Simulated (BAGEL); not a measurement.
# C4H10 (isobutane) at HF/cc-pVDZ (density fitting with cc-pvqz-jkfit)

What is the vertical ionisation energy of C4H10 (isobutane) at HF/cc-pVDZ (density fitting with cc-pvqz-jkfit)? 

The calculation is run with BAGEL 1.2.2.

**Experimental background.**

NIST CCCBDB quotes, for the gas: dipole moment 0.13 D.

How close the calculation comes is told below.

### Step 1. Starting point

The species is C4H10 (14 atoms), meant as a singlet with charge 0. SMILES: `CC(C)C`. The shape is that of a PBE0-D4/def2-TZVP optimisation.

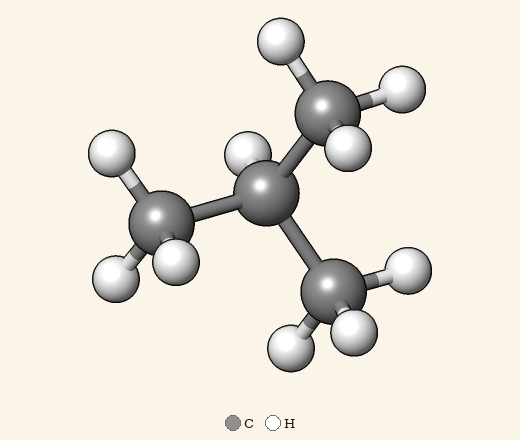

The structure, seen from a chosen angle (carbon grey, hydrogen white).

### Step 2. A single-point energy at HF/cc-pVDZ (density fitting with cc-pvqz-jkfit)

Contents of job.json:

```json
{ "bagel": [

{
  "title": "molecule",
  "basis": "cc-pvdz.json",
  "df_basis": "cc-pvqz-jkfit",
  "angstrom": "true",
  "geometry": [
    { "atom": "C", "xyz": [   -0.528370,    1.080000,   -0.808920 ] },
    { "atom": "C", "xyz": [   -0.330970,   -0.011520,    0.232700 ] },
    { "atom": "C", "xyz": [    0.860230,    0.298630,    1.127250 ] },
    { "atom": "C", "xyz": [   -0.175300,   -1.373170,   -0.428410 ] },
    { "atom": "H", "xyz": [   -1.399880,    0.879150,   -1.437500 ] },
    { "atom": "H", "xyz": [   -0.669220,    2.057790,   -0.340860 ] },
    { "atom": "H", "xyz": [    0.345540,    1.148760,   -1.465090 ] },
    { "atom": "H", "xyz": [   -1.228540,   -0.042820,    0.863800 ] },
    { "atom": "H", "xyz": [    1.782960,    0.340450,    0.539160 ] },
    { "atom": "H", "xyz": [    0.991830,   -0.466790,    1.896530 ] },
    { "atom": "H", "xyz": [    0.742690,    1.262900,    1.628620 ] },
    { "atom": "H", "xyz": [   -0.061790,   -2.167040,    0.314470 ] },
    { "atom": "H", "xyz": [    0.711290,   -1.390300,   -1.070820 ] },
    { "atom": "H", "xyz": [   -1.040470,   -1.616040,   -1.050900 ] }
  ]
},
{
  "title": "hf",
  "charge": 0
},
{
  "title": "print",
  "file": "orbitals.molden",
  "orbitals": "true"
}

]}
```

The basis set cc-pVDZ is read from a file made from the Basis Set Exchange's data (not shown).

Run with:

```bash
$ BAGEL_NUM_THREADS=1 BAGEL job.json > job.out
```

What it wrote:

```text
* using 1 threads per process

  ===============================================================
  ===============================================================

  *** Geometry ***

  { "atom" : "C", "xyz" : [     -0.998475,      2.040904,     -1.528637 ] },
  { "atom" : "C", "xyz" : [     -0.625443,     -0.021770,      0.439739 ] },
  { "atom" : "C", "xyz" : [      1.625599,      0.564329,      2.130194 ] },
  { "atom" : "C", "xyz" : [     -0.331269,     -2.594915,     -0.809578 ] },
  { "atom" : "H", "xyz" : [     -2.645390,      1.661353,     -2.716481 ] },
  { "atom" : "H", "xyz" : [     -1.264643,      3.888660,     -0.644132 ] },
  { "atom" : "H", "xyz" : [      0.652976,      2.170842,     -2.768619 ] },
  { "atom" : "H", "xyz" : [     -2.321604,     -0.080918,      1.632345 ] },
  { "atom" : "H", "xyz" : [      3.369306,      0.643357,      1.018865 ] },
  { "atom" : "H", "xyz" : [      1.874287,     -0.882105,      3.583922 ] },
  { "atom" : "H", "xyz" : [      1.403481,      2.386535,      3.077646 ] },
  { "atom" : "H", "xyz" : [     -0.116766,     -4.095112,      0.594262 ] },
  { "atom" : "H", "xyz" : [      1.344143,     -2.627286,     -2.023557 ] },
  { "atom" : "H", "xyz" : [     -1.966203,     -3.053873,     -1.985913 ] },

  Number of auxiliary basis functions:      934

  Since a DF basis is specified, we compute 2- and 3-index integrals:
    o Being stored without compression. Storage requirement is 0.084 GB

  Number of basis functions:      106
  Number of electrons      :       34

    * METHOD: MOLECULE                             1.92

  *** RHF ***

  === Nuclear Repulsion ===
   135.0658271469

      * DIIS with orbital gradients will be used.

  === RHF iteration (cc-pvdz.json) ===
      0       -157.11100294          0.01449608           0.28
      1       -157.28107998          0.00619013           0.28
      2       -157.30813744          0.00161705           0.28
      3       -157.31026556          0.00029410           0.28
      4       -157.31033514          0.00004863           0.28
      5       -157.31033827          0.00001259           0.28
      6       -157.31033843          0.00000352           0.28
      7       -157.31033845          0.00000057           0.28
      8       -157.31033845          0.00000020           0.28
      9       -157.31033845          0.00000006           0.28
     10       -157.31033845          0.00000002           0.28
     11       -157.31033845          0.00000000           0.28
    * SCF iteration converged.

    * Permanent dipole moment:
           (    0.033822,     0.001181,    -0.023781) a.u.

    * METHOD: HF                                   3.90

    * METHOD: PRINT                                0.05

  ===============================================================
```

It took 6.3 s on 1 thread of Arm Neoverse N1, shared host; peak memory 0.24 GiB.

### Step 3. The doublet cation

Contents of hf.json:

```json
{ "bagel": [

{
  "title": "molecule",
  "basis": "cc-pvdz.json",
  "df_basis": "cc-pvqz-jkfit",
  "angstrom": "true",
  "geometry": [
    { "atom": "C", "xyz": [      -0.528370,       1.080000,      -0.808920 ] },
    { "atom": "C", "xyz": [      -0.330970,      -0.011520,       0.232700 ] },
    { "atom": "C", "xyz": [       0.860230,       0.298630,       1.127250 ] },
    { "atom": "C", "xyz": [      -0.175300,      -1.373170,      -0.428410 ] },
    { "atom": "H", "xyz": [      -1.399880,       0.879150,      -1.437500 ] },
    { "atom": "H", "xyz": [      -0.669220,       2.057790,      -0.340860 ] },
    { "atom": "H", "xyz": [       0.345540,       1.148760,      -1.465090 ] },
    { "atom": "H", "xyz": [      -1.228540,      -0.042820,       0.863800 ] },
    { "atom": "H", "xyz": [       1.782960,       0.340450,       0.539160 ] },
    { "atom": "H", "xyz": [       0.991830,      -0.466790,       1.896530 ] },
    { "atom": "H", "xyz": [       0.742690,       1.262900,       1.628620 ] },
    { "atom": "H", "xyz": [      -0.061790,      -2.167040,       0.314470 ] },
    { "atom": "H", "xyz": [       0.711290,      -1.390300,      -1.070820 ] },
    { "atom": "H", "xyz": [      -1.040470,      -1.616040,      -1.050900 ] }
  ]
},

{
  "title": "uhf",
  "charge": 1,
  "nopen": 1
},

{
  "title": "print",
  "file": "orbitals.molden",
  "orbitals": "true"
}

]}
```

The basis set cc-pVDZ is read from a file made from the Basis Set Exchange's data (not shown).

Run with:

```bash
$ BAGEL_NUM_THREADS=1 BAGEL hf.json > hf.out
```

What it wrote:

```text
* using 1 threads per process

  ===============================================================
  ===============================================================

  *** Geometry ***

  { "atom" : "C", "xyz" : [     -0.998475,      2.040904,     -1.528637 ] },
  { "atom" : "C", "xyz" : [     -0.625443,     -0.021770,      0.439739 ] },
  { "atom" : "C", "xyz" : [      1.625599,      0.564329,      2.130194 ] },
  { "atom" : "C", "xyz" : [     -0.331269,     -2.594915,     -0.809578 ] },
  { "atom" : "H", "xyz" : [     -2.645390,      1.661353,     -2.716481 ] },
  { "atom" : "H", "xyz" : [     -1.264643,      3.888660,     -0.644132 ] },
  { "atom" : "H", "xyz" : [      0.652976,      2.170842,     -2.768619 ] },
  { "atom" : "H", "xyz" : [     -2.321604,     -0.080918,      1.632345 ] },
  { "atom" : "H", "xyz" : [      3.369306,      0.643357,      1.018865 ] },
  { "atom" : "H", "xyz" : [      1.874287,     -0.882105,      3.583922 ] },
  { "atom" : "H", "xyz" : [      1.403481,      2.386535,      3.077646 ] },
  { "atom" : "H", "xyz" : [     -0.116766,     -4.095112,      0.594262 ] },
  { "atom" : "H", "xyz" : [      1.344143,     -2.627286,     -2.023557 ] },
  { "atom" : "H", "xyz" : [     -1.966203,     -3.053873,     -1.985913 ] },

  Number of auxiliary basis functions:      934

  Since a DF basis is specified, we compute 2- and 3-index integrals:
    o Being stored without compression. Storage requirement is 0.084 GB

  Number of basis functions:      106
  Number of electrons      :       34

    * METHOD: MOLECULE                             2.09

  *** Open-shell HF ***

  === Nuclear Repulsion ===
   135.0658271469

      * DIIS with orbital gradients will be used.

  === UHF iteration (cc-pvdz.json) ===
      0       -156.73394878          0.02225247           0.62
      1       -156.87929468          0.00837710           0.62
      2       -156.89570054          0.00350166           0.64
      3       -156.89889362          0.00131316           0.57
      4       -156.90019364          0.00063477           0.56
      5       -156.90063335          0.00033277           0.56
      6       -156.90077780          0.00005939           0.56
      7       -156.90078373          0.00002405           0.56
      8       -156.90078544          0.00001199           0.55
      9       -156.90078609          0.00000396           0.55
     10       -156.90078615          0.00000159           0.55
     11       -156.90078616          0.00000064           0.55
     12       -156.90078616          0.00000023           0.55
     13       -156.90078616          0.00000009           0.55
     14       -156.90078616          0.00000006           0.55
     15       -156.90078616          0.00000004           0.55
     16       -156.90078616          0.00000003           0.55
     17       -156.90078616          0.00000002           0.55
     18       -156.90078616          0.00000002           0.55
     19       -156.90078616          0.00000002           0.55
     20       -156.90078616          0.00000002           0.55
     21       -156.90078616          0.00000002           0.55
     22       -156.90078616          0.00000001           0.55
     23       -156.90078616          0.00000001           0.55
    * SCF iteration converged.

    * S^2 (UHF) is 0.7634

    * Permanent dipole moment:
           (    0.278912,     0.009814,    -0.196031) a.u.

    * METHOD: UHF                                 14.15

    * METHOD: PRINT                                0.05

  ===============================================================
```

Run time: 17 s. Hardware: 1 thread of Arm Neoverse N1, shared host; peak memory 0.24 GiB.

### Step 4. Outcome

Level: HF/cc-pVDZ (density fitting with cc-pvqz-jkfit).

```
                                          quantity          value
                       singlet C4H10: total energy  -157.31034 Eh
                      singlet C4H10: dipole moment         0.11 D
                        singlet C4H10: HOMO energy      -12.41 eV
                        singlet C4H10: LUMO energy        4.84 eV
                      singlet C4H10: HOMO–LUMO gap       17.25 eV
                      doublet cation: total energy  -156.90079 Eh
                              doublet cation: ⟨S²⟩          0.763
vertical ionisation energy (to the doublet cation)      11.144 eV
```

In words: Removing an electron at fixed nuclei costs 11.14 eV (1075 kJ/mol). −ε(HOMO) before ionisation, 12.41 eV, is 1.26 eV above this ionisation energy. At HF/cc-pVDZ: The measured dipole moment is 0.13 D (NIST CCCBDB); the computed value is 0.02 D (19 %) too low.
